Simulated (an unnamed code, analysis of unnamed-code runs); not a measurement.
# F centre in CaF2: optical absorption band, LDA, part 2 of 2

How near does this set-up come to the measured optical absorption band? Subject: F centre in CaF2. Set-up: LDA, 96-site cell, LDA lattice, 420 eV, k: the zone centre alone. The model is a cell of 96 host atoms with 1 F taken out. The excitation energy is a difference of total energies with one electron moved up within one spin channel. A local or semilocal functional is the cheapest first rung.

unnamed code; LDA, 96-site cell, LDA lattice, 420 eV, k: the zone centre alone.

So far, integral of the absolute spin density (μB): step 2 (relaxation, charge 0) 1.02.

## Step 3: Ground state

Both spins' levels are needed to pick the two between which the electron moves, so the ground state is solved with empty bands.

This step: plane-wave PAW DFT, LDA; single point of a defect supercell.

ground/input.yaml

```yaml
crystal:
  lattice:
    - [10.6523158, 0.0, 0.0]
    - [0.0, 10.6523158, 0.0]
    - [0.0, 0.0, 10.6523158]
  atoms:
    - { symbol: Ca, position: [3.6935e-05, 3.6935e-05, 3.6935e-05] }
    - { symbol: Ca, position: [0.000389894, 0.25004611, 0.25004611] }
[... 3 atom lines left out ...]
    - { symbol: F, position: [0.127349059, 0.375, 0.375] }
    - { symbol: F, position: [0.375, 0.127349059, 0.375] }
    - { symbol: F, position: [0.375, 0.375, 0.127349059] }
[... 6 atom lines left out ...]
    - { symbol: Ca, position: [0.247991832, 0.247991832, 0.502008168] }
[... 3 atom lines left out ...]
    - { symbol: F, position: [0.375, 0.375, 0.622650941] }
[... 6 atom lines left out ...]
    - { symbol: Ca, position: [0.247991832, 0.502008168, 0.247991832] }
[... 3 atom lines left out ...]
    - { symbol: F, position: [0.375, 0.622650941, 0.375] }
[... 15 atom lines left out ...]
    - { symbol: F, position: [0.375515483, 0.625478497, 0.625478497] }
[... 2 atom lines left out ...]
    - { symbol: Ca, position: [0.502008168, 0.247991832, 0.247991832] }
[... 3 atom lines left out ...]
    - { symbol: F, position: [0.622650941, 0.375, 0.375] }
[... 15 atom lines left out ...]
    - { symbol: F, position: [0.625478497, 0.375515483, 0.625478497] }
[... 14 atom lines left out ...]
    - { symbol: Ca, position: [0.502008168, 0.502008168, 0.502008168] }
[... 10 atom lines left out ...]
    - { symbol: F, position: [0.875, 0.875, 0.875] }
basis:
  ecutwfc: 420
  xc_grid: 2
hamiltonian:
  xc: lda
kpoints:
  mp_grid: { grid: [1, 1, 1] }
magnetization:
  spin_polarized: true
  initial_magnetization: 1
  spin_locking: { lock_magnetization: hard }
scf:
  occupations: { method: fermi_dirac, width: 0.01 }
  max_iter: 120
  n_extra_bands: 30
  lower_state_search: "off"
output:
  forces: true
  eigenvalues: true
  eigenstates: { localisation: true }
checkpoint:
  write: "../ground.run"
  compress: false
  write_wavefunctions: true
  write_every: 100000
```

Command:

```console
$ dft run input.yaml --threads 2 --pin off --max-ram 4710MiB --backend cpu --events-out ev --progress --plain --runs-dir out
```

Numbers of over 12 decimals in the logs are rounded to 6 here.

The log of the run:

```text
[...]
Warning: the band count 411 (scf.n_extra_bands) hosts the net moment |M| = 1.0000 μB (N_el = 761) but caps the reachable moment at 2·n_bands − N_el = 61.0000 μB, below the 476 bands that the automatic rule leaves for it — a moment growing past the seed, or [...]
[...]
Crystal: 95 atoms, lattice volume = 1208.738 Å³
Basis set: ecut = 420 eV, 23583 PW (Γ), exchange–correlation on 144×144×144 points (8 copies of the dense FFT grid, shifted against one another)
Bands: 411, of which v1, the nominal top of the filled ones, is band 381 counted from 1 (380 counted from 0)
Symmetry: 24 space group operations
[...]
k-points: 1
[...]
Starting moments: Σ|m| = 1 μB on 95 of 95 sites
[...]
--- Forces (eV/Å), atoms counted from 1 ---
  atom   1  Ca     0.00007780     0.00007780     0.00007780
  atom   2  Ca    -0.00523627    -0.00360391    -0.00360391
  [... 3 atoms left out ...]
  atom   6  F      0.00464996     0.00000000     0.00000000
  atom   7  F     -0.00000000     0.00464996    -0.00000000
  atom   8  F     -0.00000000     0.00000000     0.00464996
  [... 6 atoms left out ...]
  atom  15  Ca     0.00566131     0.00566131    -0.00566131
  [... 3 atoms left out ...]
  atom  19  F     -0.00000000     0.00000000    -0.00464996
  [... 6 atoms left out ...]
  atom  26  Ca     0.00566131    -0.00566131     0.00566131
  [... 3 atoms left out ...]
  atom  30  F     -0.00000000    -0.00464996    -0.00000000
  [... 18 atoms left out ...]
  atom  49  Ca    -0.00566131     0.00566131     0.00566131
  [... 3 atoms left out ...]
  atom  53  F     -0.00464996    -0.00000000     0.00000000
  [... 30 atoms left out ...]
  atom  84  Ca    -0.00566131    -0.00566131    -0.00566131
  [... 11 atoms left out ...]
  max |Σ_I F_I| component: 2.26e-17 eV/Å
--- Band table (eV) ---
[...]
[key lines of the parts left out:]
SCF converged after 11 iterations
Magnetization: 1.0000 μB (381.0000 up, 380.0000 down)
Free energy (F): -106935.104836 eV
Fermi energy:    9.961002 (↑ 10.356787, ↓ 6.982160) eV
```

It took 79 s on 2 threads of Arm Neoverse V2, shared host; peak memory 2.6 GiB.

Reading the cycles: dr2 is the Hartree energy of the density residual (eV), the measure of convergence; HF is the Harris–Foulkes estimate of the energy, which meets the free energy F at convergence.

Numbers from this step:

| Property | Result |
| --- | --- |
| free energy | -106935.1048 eV |
| total moment | 1 μB |
| integral of the absolute spin density | 1.016 μB |
| spin contamination | 5.40e-4 |

From eigenstates.tsv, first k-point; energies on the run's zero. The participation number counts the atoms that a state is spread over, of 95; bands count from 0.

```csv
spin,band,energy (eV),occupation,participation,largest share on,share
down,374,3.488,1.00,49.1,F45,0.03
down,375,3.488,1.00,49.7,F35,0.03
down,376,3.488,1.00,49.4,F79,0.03
down,377,3.578,1.00,60.2,F89,0.02
down,378,3.578,1.00,60.1,F44,0.02
down,379,3.578,1.00,60.2,F20,0.02
down,380,10.376,0.00,18.3,Ca15,0.10
down,381,11.315,0.00,61.0,Ca15,0.05
down,382,11.643,0.00,67.6,Ca26,0.04
down,383,11.643,0.00,72.8,Ca84,0.03
down,384,11.643,0.00,68.0,Ca84,0.04
up,375,3.487,1.00,50.5,F35,0.03
up,376,3.487,1.00,50.5,F35,0.03
up,377,3.576,1.00,59.7,F66,0.02
up,378,3.576,1.00,59.8,F68,0.02
up,379,3.576,1.00,59.7,F90,0.02
up,380,9.546,1.00,11.0,Ca15,0.13
up,381,11.167,0.00,87.7,Ca15,0.02
up,382,11.584,0.00,45.8,Ca15,0.06
up,383,11.584,0.00,48.4,Ca84,0.06
up,384,11.584,0.00,48.0,Ca84,0.06
up,385,11.893,0.00,48.9,Ca26,0.05
```

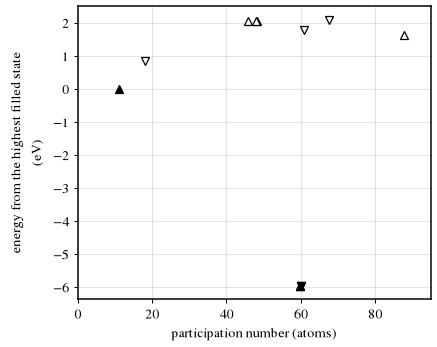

States next to the filling edge at the first k-point: energy against spread. Filled marks are occupied, open marks empty; triangles up and down are the spins.

Under LDA at the zone centre alone, the highest filled state is spin up, spread over 11 of 95 atoms, and the lowest empty one, 0.83 eV above it, is spin down, spread over 18 of 95 atoms.

The atoms' spheres hold 0.19 of the 1 μB, none over 0.03 μB.

## Step 4: Excited state at the ground state's structure

One electron is moved to the upper level and held there by its overlap; at the ground state's structure the energy difference is the vertical absorption.

This step: plane-wave PAW DFT, LDA; single point of a defect supercell.

excited/input.yaml, as its differences from ground/input.yaml of step 3:

```diff
@@ -44,4 +44,9 @@
 scf:
-  occupations: { method: fermi_dirac, width: 0.01 }
-  max_iter: 120
+  occupations:
+    method: fermi_dirac
+    width: 0.01
+    excite:
+      from: { channel: up, k: 0, band: v1, track: overlap }
+      to: { channel: up, k: 0, band: [c2, c4], track: overlap }
+  max_iter: 150
   n_extra_bands: 30
@@ -50,6 +55,5 @@
   forces: true
-  eigenvalues: true
-  eigenstates: { localisation: true }
 checkpoint:
-  write: "../ground.run"
+  read: "../ground.run"
+  write: "../excited.run"
   compress: false
```

The log of the run:

```text
[...]
Crystal: 95 atoms, lattice volume = 1208.738 Å³
Basis set: ecut = 420 eV, 23583 PW (Γ), exchange–correlation on 144×144×144 points (8 copies of the dense FFT grid, shifted against one another)
Bands: 411, of which v1, the nominal top of the filled ones, is band 381 counted from 1 (380 counted from 0)
Symmetry: 24 space group operations
[...]
k-points: 1
Excitation: hole v1 ↑ at k 0, (0, 0, 0); particle c2 to c4 ↑ at k 0, (0, 0, 0); 1.000000e0 electrons a cell; the bands as a deck names them, k counted from 0 among the points solved; in brackets its point in fractional reciprocal coordinates
[...]
Starting moments: Σ|m| = 1 μB on 95 of 95 sites; this step starts from the density that it was given
[...]
--- Forces (eV/Å), atoms counted from 1 ---
  atom   1  Ca     0.00325997     0.00325997     0.00325997
  atom   2  Ca    -0.02160791    -0.06369211    -0.06369211
  [... 3 atoms left out ...]
  atom   6  F      0.38513077     0.00000000    -0.00000000
  atom   7  F     -0.00000000     0.38513077     0.00000000
  atom   8  F     -0.00000000     0.00000000     0.38513077
  [... 6 atoms left out ...]
  atom  15  Ca    -0.42563352    -0.42563352     0.42563352
  [... 3 atoms left out ...]
  atom  19  F     -0.00000000     0.00000000    -0.38513077
  [... 6 atoms left out ...]
  atom  26  Ca    -0.42563352     0.42563352    -0.42563352
  [... 3 atoms left out ...]
  atom  30  F     -0.00000000    -0.38513077     0.00000000
  [... 18 atoms left out ...]
  atom  49  Ca     0.42563352    -0.42563352    -0.42563352
  [... 3 atoms left out ...]
  atom  53  F     -0.38513077     0.00000000    -0.00000000
  [... 30 atoms left out ...]
  atom  84  Ca     0.42563352     0.42563352     0.42563352
  [... 11 atoms left out ...]
  max |Σ_I F_I| component: 5.25e-16 eV/Å
--- Band table (eV) ---
[...]
[key lines of the parts left out:]
Converged-ψ floor refinement (derivative, response, wavefunction or occupation consumer): ⟨swp⟩=2.0  Hψ=1648  notcnv=0
SCF converged after 12 iterations
Magnetization: 1.0000 μB (381.0000 up, 380.0000 down)
Free energy (F): -106932.825218 eV
Fermi energy:    6.490493 (↑ 7.404837, ↓ 6.487501) eV  (of the remaining states, beside the excitation)
```

Run time: 71 s. Hardware: 2 threads; peak memory 2.5 GiB; 2.3 min of CPU time.

Numbers from this step:

| Quantity | Value |
| --- | --- |
| free energy | -106932.8252 eV |
| total moment | 1 μB |
| integral of the absolute spin density | 1.003 μB |
| spin contamination | 3.29e-4 |

## Step 5: Outcome

```json
{"difference of the two Kohn-Sham levels": "2.04 eV", "vertical absorption energy": "2.28 eV", "time of the whole chain": "5.5 min on 2 threads"}
```

Vertical absorption energy: computed 2.28 eV, measured 3.3 eV; 1.02 eV below the measurement. The excited 2p-like state of an F centre is diffuse and lies near the conduction band, so small cells and semilocal functionals mix it with band states. The measured peak is a vertical transition broadened by phonons.

[Logs are printed without paths, hosts, clocks, repeated set-up lines and the standing remarks that a program may print on its own settings, such as how far it seeks lower states.]

[Hosts, paths, dates, database ids (printed as entryN), source tags and the programs' standing remarks are cut or masked in the printed files.]

[For some hosts the program warned that the k-mesh of the response run may be too coarse for force constants and the static dielectric constant; such warnings are not shown here.]
